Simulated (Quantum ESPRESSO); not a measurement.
# Monolayer T-TiS2: surface electronic structure, part 4 of 4

Wanted: the bands by layer, the work function or ionisation potential, and valence spectra of monolayer T-TiS2.

Quantum ESPRESSO 7.5; DFT, PBEsol, plane waves, ultrasoft GBRV pseudopotentials, scalar-relativistic.

So far, gap on the k-mesh (eV): step 3 (relaxing the atoms) 0.0560; step 4 (self-consistent run) 0.0671.

## 6. Bands by layer

The bands are solved at chosen points on the fixed potential, and their plane-wave coefficients give each state's share by layer.

bands.in

```
&control
  calculation = 'bands'
  prefix = 'pes'
  outdir = './tmp'
  pseudo_dir = './pp'
  verbosity = 'high'
/
&system
  ibrav = 0
  nat = 3
  ntyp = 2
  ecutwfc = 40.0
  ecutrho = 200.0
  occupations = 'smearing'
  nbnd = 20
  smearing = 'fd'
  degauss = 0.00147
/
&electrons
  conv_thr = 1.8e-08
  mixing_beta = 0.3
  electron_maxstep = 120
  mixing_mode = 'local-TF'
  diago_full_acc = .true.
/
ATOMIC_SPECIES
S 32.0600 s_pbesol_v1.4.uspp.F.UPF
Ti 47.8670 ti_pbesol_v1.4.uspp.F.UPF
CELL_PARAMETERS angstrom
 3.412000230 0.000000000 0.000000000
 -1.706000110 2.954877500 0.000000000
 0.000000000 0.000000000 17.847501030
ATOMIC_POSITIONS crystal
S 0.333333330 0.666666670 0.578022540
Ti 0.000000000 0.000000000 0.500000000
S 0.666666670 0.333333330 0.421977460
K_POINTS crystal
48
 0.33333333 0.33333333 0.00000000 1
 0.31666667 0.31666667 0.00000000 1
 0.30000000 0.30000000 0.00000000 1
 0.28333333 0.28333333 0.00000000 1
 0.26666667 0.26666667 0.00000000 1
 0.25000000 0.25000000 0.00000000 1
 ! [... 40 more points ...]
 0.36666667 0.26666667 0.00000000 1
 0.35000000 0.30000000 0.00000000 1
```

The run is started by

```bash
> OMP_NUM_THREADS=1 mpirun -n 4 pw.x -nk 4 -in bands.in > bands.out
```

Output:

```text
[banner, memory and clock lines left out]
Program PWSCF v.7.5 starts

          URL

     Atomic positions and unit cell read from directory:
     ./tmp/pes.save/

     Message from routine setup:
     using ibrav=0 with symmetry is DISCOURAGED, use correct ibrav instead

     G-vector sticks info

     bravais-lattice index     =            0
     lattice parameter (alat)  =       6.4477  a.u.
     unit-cell volume          =    1214.2904 (a.u.)^3
     number of atoms/cell      =            3
     number of atomic types    =            2
     number of electrons       =        24.00
     number of Kohn-Sham states=           20
     kinetic-energy cutoff     =      40.0000  Ry
     charge density cutoff     =     200.0000  Ry
     Exchange-correlation= SLA  PW   PSX  PSC
                           (   1   4  10   8   0   0   0)

     celldm(1)=   6.447746  celldm(2)=   0.000000  celldm(3)=   0.000000
     celldm(4)=   0.000000  celldm(5)=   0.000000  celldm(6)=   0.000000

     crystal axes: (cart. coord. in units of alat)
               a(1) = (   1.000000   0.000000   0.000000 )
               a(2) = (  -0.500000   0.866025   0.000000 )
               a(3) = (   0.000000   0.000000   5.230803 )

     reciprocal axes: (cart. coord. in units 2 pi/alat)
               b(1) = (  1.000000  0.577351 -0.000000 )
               b(2) = (  0.000000  1.154701  0.000000 )
               b(3) = (  0.000000 -0.000000  0.191175 )

     PseudoPot. # 1 for S  read from file:
     ./pp/s_pbesol_v1.4.uspp.F.UPF
     Pseudo is Ultrasoft + core correction, Zval =  6.0
     Generated by new atomic code, or converted to UPF format
     Using radial grid of  907 points,  6 beta functions with:
                l(1) =   0
                l(2) =   0
                l(3) =   1
                l(4) =   1
                l(5) =   2
                l(6) =   2
     Q(r) pseudized with  8 coefficients,  rinner =    1.300   1.300   1.300
                                                       1.300   1.300

     PseudoPot. # 2 for Ti read from file:
     ./pp/ti_pbesol_v1.4.uspp.F.UPF
     Pseudo is Ultrasoft + core correction, Zval = 12.0
     Generated by new atomic code, or converted to UPF format
     Using radial grid of  851 points,  6 beta functions with:
                l(1) =   0
                l(2) =   0
                l(3) =   1
                l(4) =   1
                l(5) =   2
                l(6) =   2
     Q(r) pseudized with  6 coefficients,  rinner =    1.000   1.000   1.000
                                                       1.000   1.000

     atomic species   valence    mass     pseudopotential
     S                 6.00    32.06000     S ( 1.00)
     Ti               12.00    47.86700     Ti( 1.00)

     12 Sym. Ops., with inversion, found

                                    s                        frac. trans.

      isym =  1     identity

 cryst.   s( 1) = (     1          0          0      )
                  (     0          1          0      )
                  (     0          0          1      )

 cart.    s( 1) = (  1.0000000  0.0000000  0.0000000 )
                  (  0.0000000  1.0000000  0.0000000 )
                  (  0.0000000  0.0000000  1.0000000 )

      isym =  2     180 deg rotation - cart. axis [1,0,0]

 cryst.   s( 2) = (     1          0          0      )
                  (    -1         -1          0      )
                  (     0          0         -1      )

 cart.    s( 2) = (  1.0000000 -0.0000000  0.0000000 )
                  (  0.0000000 -1.0000000  0.0000000 )
                  (  0.0000000  0.0000000 -1.0000000 )

      isym =  3     120 deg rotation - cryst. axis [0,0,1]

 cryst.   s( 3) = (     0          1          0      )
                  (    -1         -1          0      )
                  (     0          0          1      )

 cart.    s( 3) = ( -0.5000000 -0.8660258  0.0000000 )
                  (  0.8660250 -0.5000000  0.0000000 )
                  (  0.0000000  0.0000000  1.0000000 )

      isym =  4     120 deg rotation - cryst. axis [0,0,-1]

 cryst.   s( 4) = (    -1         -1          0      )
                  (     1          0          0      )
                  (     0          0          1      )

 cart.    s( 4) = ( -0.5000000  0.8660258  0.0000000 )
                  ( -0.8660250 -0.5000000  0.0000000 )
                  (  0.0000000  0.0000000  1.0000000 )

      isym =  5     180 deg rotation - cryst. axis [0,1,0]

 cryst.   s( 5) = (    -1         -1          0      )
[...]
cart.    s( 5) = ( -0.5000000 -0.8660258  0.0000000 )
[...]
isym =  6     180 deg rotation - cryst. axis [1,1,0]

 cryst.   s( 6) = (     0          1          0      )
[...]
cart.    s( 6) = ( -0.5000000  0.8660258  0.0000000 )
[...]
isym =  7     inversion

 cryst.   s( 7) = (    -1          0          0      )
[...]
cart.    s( 7) = ( -1.0000000 -0.0000000  0.0000000 )
[...]
isym =  8     inv. 180 deg rotation - cart. axis [1,0,0]

 cryst.   s( 8) = (    -1          0          0      )
[...]
cart.    s( 8) = ( -1.0000000  0.0000000  0.0000000 )
[...]
isym =  9     inv. 120 deg rotation - cryst. axis [0,0,1]

 cryst.   s( 9) = (     0         -1          0      )
[...]
cart.    s( 9) = (  0.5000000  0.8660258  0.0000000 )
[...]
isym = 10     inv. 120 deg rotation - cryst. axis [0,0,-1]

 cryst.   s(10) = (     1          1          0      )
[...]
cart.    s(10) = (  0.5000000 -0.8660258  0.0000000 )
[...]
isym = 11     inv. 180 deg rotation - cryst. axis [0,1,0]

 cryst.   s(11) = (     1          1          0      )
                  (     0         -1          0      )
                  (     0          0          1      )

 cart.    s(11) = (  0.5000000  0.8660258  0.0000000 )
                  (  0.8660250 -0.5000000  0.0000000 )
                  (  0.0000000  0.0000000  1.0000000 )

      isym = 12     inv. 180 deg rotation - cryst. axis [1,1,0]

 cryst.   s(12) = (     0         -1          0      )
                  (    -1          0          0      )
                  (     0          0          1      )

 cart.    s(12) = (  0.5000000 -0.8660258  0.0000000 )
                  ( -0.8660250 -0.5000000  0.0000000 )
                  (  0.0000000  0.0000000  1.0000000 )

   Cartesian axes

     site n.     atom                  positions (alat units)
         1        S      tau(   1) = (  -0.0000000   0.5773500   3.0235220  )
[...]
k(    8) = (   0.2166667   0.3752779   0.0000000), wk =   0.0416667
        k(    9) = (   0.2000000   0.3464103   0.0000000), wk =   0.0416667
        k(   10) = (   0.1833333   0.3175428   0.0000000), wk =   0.0416667
        k(   11) = (   0.1666667   0.2886753   0.0000000), wk =   0.0416667
        k(   12) = (   0.1500000   0.2598077   0.0000000), wk =   0.0416667
        k(   13) = (   0.1333333   0.2309402   0.0000000), wk =   0.0416667
        k(   14) = (   0.1166667   0.2020727   0.0000000), wk =   0.0416667
        k(   15) = (   0.1000000   0.1732052   0.0000000), wk =   0.0416667
        k(   16) = (   0.0833333   0.1443376   0.0000000), wk =   0.0416667
[...]
cryst. coord.
[...]
k(   41) = (   0.4666667   0.0666667   0.0000000), wk =   0.0416667
        k(   42) = (   0.4500000   0.1000000   0.0000000), wk =   0.0416667
        k(   43) = (   0.4333333   0.1333333   0.0000000), wk =   0.0416667
        k(   44) = (   0.4166667   0.1666667   0.0000000), wk =   0.0416667
        k(   45) = (   0.4000000   0.2000000   0.0000000), wk =   0.0416667
        k(   46) = (   0.3833333   0.2333333   0.0000000), wk =   0.0416667
        k(   47) = (   0.3666667   0.2666667   0.0000000), wk =   0.0416667
        k(   48) = (   0.3500000   0.3000000   0.0000000), wk =   0.0416667

     Dense  grid:    58081 G-vectors     FFT dimensions: (  30,  30, 160)

     Smooth grid:    41385 G-vectors     FFT dimensions: (  25,  25, 135)

     Dynamical RAM for                 wfc:       1.58 MB

     Dynamical RAM for     wfc (w. buffer):       1.58 MB

     Dynamical RAM for           str. fact:       1.77 MB

     Dynamical RAM for           local pot:       0.00 MB

     Dynamical RAM for          nlocal pot:       4.27 MB

     Dynamical RAM for                qrad:       2.27 MB

     Dynamical RAM for          rho,v,vnew:       5.95 MB

     Dynamical RAM for           G-vectors:       3.64 MB

     Dynamical RAM for          h,s,v(r/c):       0.07 MB

     Dynamical RAM for          <psi|beta>:       0.02 MB

     Dynamical RAM for                 psi:       3.17 MB

     Dynamical RAM for                hpsi:       3.17 MB

     Dynamical RAM for                spsi:       3.17 MB

     Dynamical RAM for      wfcinit/wfcrot:       3.18 MB

     Dynamical RAM for           addusdens:      42.32 MB

     Check: negative core charge=   -0.000001

     The potential is recalculated from file :
     ./tmp/pes.save/charge-density

     negative rho (up, down):  3.947E-03 0.000E+00
     Starting wfcs are   18 randomized atomic wfcs +    2 random wfcs

     Band Structure Calculation
     Davidson diagonalization with overlap

     Computing kpt #:     1  of    12 on this pool

     Computing kpt #:     2  of    12 on this pool

     Computing kpt #:     3  of    12 on this pool

     Computing kpt #:     4  of    12 on this pool

     Computing kpt #:     5  of    12 on this pool

     Computing kpt #:     6  of    12 on this pool

     Computing kpt #:     7  of    12 on this pool

     Computing kpt #:     8  of    12 on this pool

     Computing kpt #:     9  of    12 on this pool

     Computing kpt #:    10  of    12 on this pool

     Computing kpt #:    11  of    12 on this pool

     Computing kpt #:    12  of    12 on this pool

     ethr =  7.50E-11,  avg # of iterations = 56.3

     End of band structure calculation

          k = 0.3333 0.5774 0.0000 (  5172 PWs)   bands (ev):

   -58.8914 -35.2864 -35.2863 -35.2244 -13.3295 -13.3295  -5.7425  -5.7425
    -5.5875  -4.1273  -3.8708  -3.8708  -0.4405   0.1432   0.1432   1.8069
     1.8069   6.1853   6.8224   6.8224

          k = 0.3167 0.5485 0.0000 (  5178 PWs)   bands (ev):

   -58.8914 -35.2928 -35.2792 -35.2245 -13.3362 -13.3334  -5.8355  -5.7558
    -5.4527  -4.1542  -3.8892  -3.8203  -0.4440   0.1277   0.1524   1.6857
     1.9428   6.1851   6.6992   6.8572

          k = 0.3000 0.5196 0.0000 (  5166 PWs)   bands (ev):

   -58.8916 -35.2978 -35.2719 -35.2248 -13.3626 -13.3408  -5.9353  -5.7644
    -5.2576  -4.1991  -3.9331  -3.7145  -0.4494   0.1060   0.1530   1.5816
     2.0845   6.1900   6.4793   6.9005

          k = 0.2833 0.4907 0.0000 (  5164 PWs)   bands (ev):

   -58.8919 -35.3011 -35.2646 -35.2254 -13.4107 -13.3521  -5.9864  -5.7688
    -5.0587  -4.2281  -4.0048  -3.5826  -0.4550   0.0798   0.1457   1.4981
     2.2143   6.1993   6.2538   6.9426

          k = 0.2667 0.4619 0.0000 (  5168 PWs)   bands (ev):

   -58.8923 -35.3026 -35.2574 -35.2263 -13.4808 -13.3675  -5.9839  -5.7685
    -4.8649  -4.2280  -4.1034  -3.4351  -0.4665   0.0502   0.1407   1.4348
     2.3145   6.0562   6.1964   6.9650

          k = 0.2500 0.4330 0.0000 (  5150 PWs)   bands (ev):

   -58.8929 -35.3020 -35.2503 -35.2275 -13.5718 -13.3870  -5.9280  -5.7625
    -4.6830  -4.2248  -4.1940  -3.2771  -0.4921   0.0172   0.1518   1.3882
     2.3699   5.8957   6.1384   6.8562

          k = 0.2333 0.4041 0.0000 (  5159 PWs)   bands (ev):

   -58.8936 -35.2995 -35.2436 -35.2289 -13.6812 -13.4104  -5.8221  -5.7487
    -4.5235  -4.3581  -4.1250  -3.1126  -0.5340  -0.0189   0.1852   1.3556
     2.3705   5.7651   5.9687   6.6566

          k = 0.2167 0.3753 0.0000 (  5163 PWs)   bands (ev):

   -58.8945 -35.2949 -35.2374 -35.2302 -13.8054 -13.4373  -5.7240  -5.6731
    -4.5300  -4.3563  -4.0225  -2.9464  -0.5855  -0.0576   0.2350   1.3370
     2.3154   5.6418   5.7036   6.4746

          k = 0.2000 0.3464 0.0000 (  5181 PWs)   bands (ev):

[...]
2.2130   5.4064   5.4984   6.2667

          k = 0.1833 0.3175 0.0000 (  5185 PWs)   bands (ev):

[...]
2.0782   5.1117   5.3225   6.0348

          k = 0.1667 0.2887 0.0000 (  5217 PWs)   bands (ev):

[...]
1.9293   4.8328   5.1219   5.7971

          k = 0.1500 0.2598 0.0000 (  5221 PWs)   bands (ev):

[...]
1.7864   4.5751   4.9124   5.5656

          k = 0.1333 0.2309 0.0000 (  5227 PWs)   bands (ev):

[...]
1.6707   4.3409   4.7070   5.3464

          k = 0.1167 0.2021 0.0000 (  5225 PWs)   bands (ev):

[...]
1.7517   4.1311   4.5146   5.1426

          k = 0.1000 0.1732 0.0000 (  5235 PWs)   bands (ev):

[...]
1.8779   3.9465   4.3407   4.9556

          k = 0.0833 0.1443 0.0000 (  5225 PWs)   bands (ev):

[...]
1.9948   3.7871   4.1887   4.7869

[...]
k = 0.4667 0.3464 0.0000 (  5160 PWs)   bands (ev):

[...]
2.5947   4.9364   5.1867   6.5593

          k = 0.4500 0.3753 0.0000 (  5158 PWs)   bands (ev):

[...]
2.5521   5.1721   5.3497   6.7628

          k = 0.4333 0.4041 0.0000 (  5164 PWs)   bands (ev):

[...]
2.4909   5.4381   5.5464   7.0401

          k = 0.4167 0.4330 0.0000 (  5168 PWs)   bands (ev):

[...]
2.4107   5.7133   5.7485   7.1576

          k = 0.4000 0.4619 0.0000 (  5178 PWs)   bands (ev):

   -58.8920 -35.3114 -35.2534 -35.2256 -13.4301 -13.3391  -6.3590  -5.6546
    -4.7043  -4.2963  -3.8969  -3.5645  -0.6410   0.0952   0.1838   1.6152
     2.3121   5.9275   5.9893   7.0323

          k = 0.3833 0.4907 0.0000 (  5172 PWs)   bands (ev):

   -58.8917 -35.3059 -35.2619 -35.2251 -13.3939 -13.3342  -6.2110  -5.6792
    -4.9608  -4.2611  -3.9017  -3.6535  -0.5438   0.1248   0.1512   1.5899
     2.1975   6.0627   6.2622   6.9132

          k = 0.3667 0.5196 0.0000 (  5176 PWs)   bands (ev):

   -58.8915 -35.2998 -35.2705 -35.2247 -13.3623 -13.3305  -6.0474  -5.7032
    -5.2168  -4.2112  -3.8869  -3.7494  -0.4796   0.1336   0.1439   1.6174
     2.0707   6.1449   6.5233   6.8359

          k = 0.3500 0.5485 0.0000 (  5168 PWs)   bands (ev):

   -58.8914 -35.2932 -35.2788 -35.2245 -13.3395 -13.3288  -5.8743  -5.7248
    -5.4461  -4.1562  -3.8727  -3.8348  -0.4481   0.1331   0.1496   1.6934
     1.9379   6.1792   6.7407   6.8093

     XML data file, pseudopotentials, collected wavefunctions

                                        0.00s GPU  (     669 calls)
```

The job ended after 37 s (4 MPI ranks of AMD EPYC (Zen 3), shared host).

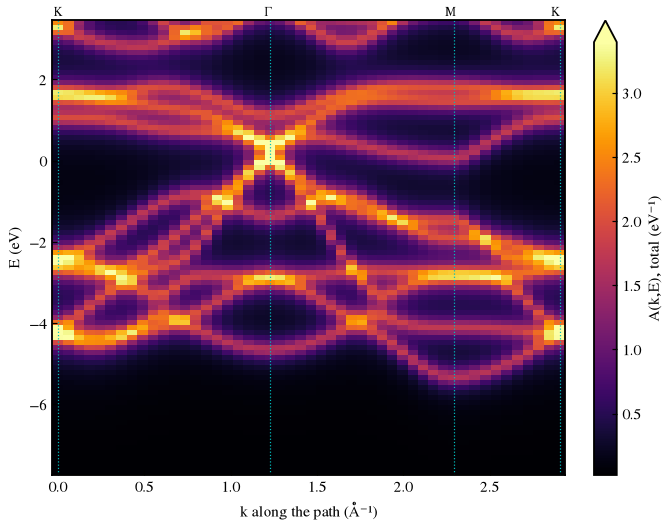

A(k,E), total over k along the path and E. Zero: valence-band maximum.

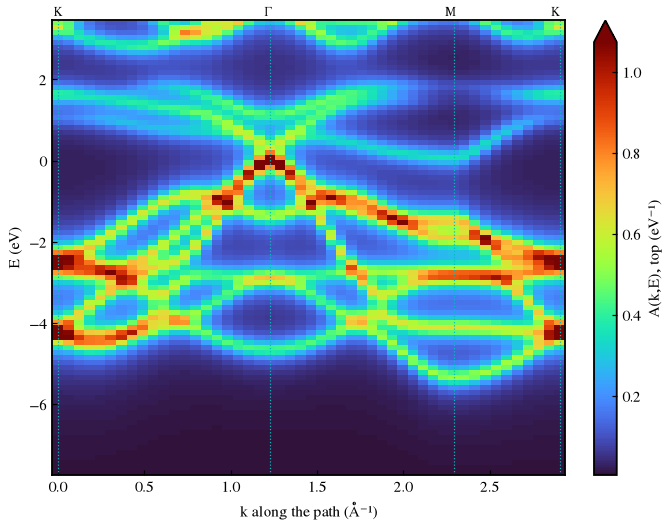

A(k,E), top over k along the path and E. Zero: valence-band maximum.

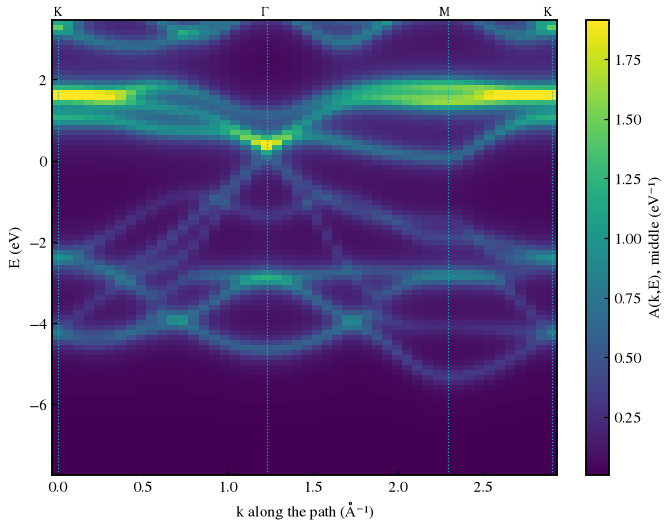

A(k,E), middle over k along the path and E. Zero: valence-band maximum.

Peaks of A(k,E) at the labelled points: for each region the eleven nearest the zero at most, each over 6 % of that point's highest, and the highest may be left out; weight and spread sum the levels within three half widths or 0.3 eV, so near peaks share levels. Peaks of the spectral function, the first 40 of 54 rows:

| point | weight on | E (eV) | A (1/eV) | weight near the peak | rms spread of levels (eV) |
| --- | --- | --- | --- | --- | --- |
| K | total | -4.23 | 4.329 | 3 | 0.073 |
| K | total | -2.41 | 3.89 | 3 | 0.121 |
| K | total | 1.05 | 1.98 | 3 | 0.275 |
| K | total | 1.61 | 3.406 | 3 | 0.275 |
| K | total | 3.29 | 3.249 | 2 | 0 |
| K | top | -4.23 | 1.394 | 0.976 | 0.075 |
| K | top | -2.43 | 1.218 | 1.001 | 0.127 |
| K | top | 1.07 | 0.171 | 0.316 | 0.246 |
| K | top | 1.63 | 0.412 | 0.316 | 0.246 |
| K | top | 3.29 | 0.634 | 0.393 | 0 |
| K | middle | -4.25 | 0.766 | 0.508 | 0.063 |
| K | middle | -2.39 | 0.951 | 0.61 | 0.063 |
| K | middle | 1.05 | 1.217 | 1.888 | 0.274 |
| K | middle | 1.61 | 2.144 | 1.888 | 0.274 |
| K | middle | 3.29 | 1.478 | 0.905 | 0 |
| Γ | total | -4.65 | 1.652 | 1 | 0 |
| Γ | total | -2.89 | 3.266 | 2 | 0 |
| Γ | total | -1.37 | 1.775 | 1 | 0 |
| Γ | total | 0.03 | 3.981 | 4 | 0.196 |
| Γ | total | 0.37 | 4.022 | 4 | 0.196 |
| Γ | total | 1.11 | 1.959 | 1 | 0 |
| Γ | top | -4.65 | 0.437 | 0.266 | 0 |
| Γ | top | -2.89 | 0.712 | 0.433 | 0 |
| Γ | top | -1.37 | 0.552 | 0.317 | 0 |
| Γ | top | 0.01 | 1.367 | 0.961 | 0.143 |
| Γ | top | 1.13 | 0.442 | 0.234 | 0 |
| Γ | middle | -4.65 | 0.597 | 0.363 | 0 |
| Γ | middle | -2.89 | 1.225 | 0.756 | 0 |
| Γ | middle | -1.37 | 0.31 | 0.16 | 0 |
| Γ | middle | 0.39 | 2.085 | 1.363 | 0.103 |
| Γ | middle | 1.11 | 0.615 | 0.287 | 0 |
| M | total | -5.31 | 1.669 | 1 | 0 |
| M | total | -4.09 | 1.738 | 1 | 0 |
| M | total | -2.83 | 3.282 | 2 | 0.03 |
| M | total | -1.91 | 2.047 | 2 | 0.227 |
| M | total | -1.47 | 1.983 | 2 | 0.227 |
| M | total | 0.07 | 1.717 | 1 | 0 |
| M | total | 1.47 | 2.04 | 2 | 0.186 |
| M | total | 1.81 | 2.034 | 2 | 0.186 |
| M | top | -5.31 | 0.526 | 0.314 | 0 |

States with weight above 0.08 nearest the zero at K of the zone, within the window kept, -5.3 to 3.4 eV (levels that the program groups as degenerate share a row):

| E (eV) | weight, total | weight, top | weight, middle |
| --- | --- | --- | --- |
| -4.27 | 2.00 | 0.61 | 0.40 |
| -4.11 | 1.00 | 0.36 | 0.10 |
| -2.65 | 1.00 | 0.42 | 0.04 |
| -2.40 | 2.00 | 0.58 | 0.57 |
| 1.03 | 1.00 | 0.07 | 0.62 |
| 1.62 | 2.00 | 0.24 | 1.27 |
| 3.28 | 2.00 | 0.39 | 0.91 |

States with weight above 0.08 nearest the zero at Γ of the zone, within the window kept, -5.3 to 3.4 eV (levels that the program groups as degenerate share a row):

| E (eV) | weight, total | weight, top | weight, middle |
| --- | --- | --- | --- |
| -4.65 | 1.00 | 0.27 | 0.36 |
| -2.90 | 2.00 | 0.43 | 0.76 |
| -1.37 | 1.00 | 0.32 | 0.16 |
| 0.00 | 2.00 | 0.81 | 0.10 |
| 0.39 | 2.00 | 0.15 | 1.26 |
| 1.12 | 1.00 | 0.23 | 0.29 |

States with weight above 0.08 nearest the zero at M of the zone, within the window kept, -5.3 to 3.4 eV (levels that the program groups as degenerate share a row):

| E (eV) | weight, total | weight, top | weight, middle |
| --- | --- | --- | --- |
| -5.32 | 1.00 | 0.32 | 0.20 |
| -4.11 | 1.00 | 0.37 | 0.12 |
| -2.86 | 1.00 | 0.28 | 0.32 |
| -2.80 | 1.00 | 0.28 | 0.22 |
| -1.92 | 1.00 | 0.33 | 0.20 |
| -1.46 | 1.00 | 0.37 | 0.11 |
| 0.07 | 1.00 | 0.21 | 0.37 |
| 1.45 | 1.00 | 0.02 | 0.88 |
| 1.82 | 1.00 | 0.05 | 0.73 |

## 7. Other settings: self-consistent run

Against step 4, at the same geometry, the density grid and the solver change.

This step: DFT, PBEsol, plane waves, ultrasoft GBRV pseudopotentials, scalar-relativistic; changed: ecutrho = 160.0, diagonalization = "ppcg" (Quantum ESPRESSO 7.5).

Other settings are tried.

scf.in

```
&control
  calculation = 'scf'
  prefix = 'pes'
  outdir = './tmp'
  pseudo_dir = './pp'
  tprnfor = .true.
/
&system
  ibrav = 0
  nat = 3
  ntyp = 2
  ecutwfc = 40.0
  ecutrho = 160.0
  occupations = 'smearing'
  nbnd = 20
  smearing = 'fd'
  degauss = 0.00147
/
&electrons
  conv_thr = 1.8e-08
  mixing_beta = 0.3
  electron_maxstep = 120
  mixing_mode = 'local-TF'
  diagonalization = 'ppcg'
/
ATOMIC_SPECIES
S 32.0600 s_pbesol_v1.4.uspp.F.UPF
Ti 47.8670 ti_pbesol_v1.4.uspp.F.UPF
CELL_PARAMETERS angstrom
 3.412000230 0.000000000 0.000000000
 -1.706000110 2.954877500 0.000000000
 0.000000000 0.000000000 17.847501030
ATOMIC_POSITIONS crystal
S 0.333333330 0.666666670 0.578022540
Ti 0.000000000 0.000000000 0.500000000
S 0.666666670 0.333333330 0.421977460
K_POINTS automatic
12 12 1 0 0 0
```

The run is started by

```bash
> OMP_NUM_THREADS=1 mpirun -n 4 pw.x -nk 4 -in scf.in > scf.out
```

Output:

```text
[banner, memory and clock lines left out]
Program PWSCF v.7.5 starts

          URL

 %%%%%%%%%%%%%%%%%%%%%%%%%%%%%%%%%%%%%%%%%%%%%%%%%%%%%%%%%%%%%%%%%%%%%%%%%%%%%%
     Error in routine iosys (1):
     PPCG diagonalization not supported anymore (Dec. 2024)
 %%%%%%%%%%%%%%%%%%%%%%%%%%%%%%%%%%%%%%%%%%%%%%%%%%%%%%%%%%%%%%%%%%%%%%%%%%%%%%

     stopping ...
MPI_ABORT was invoked on rank 2 in communicator MPI_COMM_WORLD
  Errorcode: 1

NOTE: invoking MPI_ABORT causes Open MPI to kill all MPI processes.
You may or may not see output from other processes, depending on
exactly when Open MPI kills them.

"abort". This may have caused other processes in the application to be
terminated by signals sent by prterun (as reported here).
```

Wall time 1.6 s (4 MPI ranks).

The run ended with an error.

## 8. Results

* ionisation potential: 5.80 eV
* electron affinity (Kohn–Sham): 5.73 eV

What this shows: The valence top of monolayer T-TiS2 lies 5.80 eV below the vacuum and the lowest empty level 5.73 eV. The gap on the path is indirect, from Γ to M. The in-plane lattice is the parent's, not this functional's own, and band edges are sensitive to such strain. The affinity uses the Kohn–Sham gap, which is too small, so the true affinity is lower and the true ionisation potential usually higher.

[Logs are printed without paths, hosts, clocks, repeated set-up lines and the standing remarks that a program may print on its own settings, such as how far it seeks lower states.]

[Hosts, paths, dates, database ids (printed as entryN), source tags and the programs' standing remarks are cut or masked in the printed files.]

[Maps of the electrostatic potential energy from the unnamed code leave out the sawtooth potential of an applied field or a dipole correction, so their vacuum need not be flat; work functions include it.]
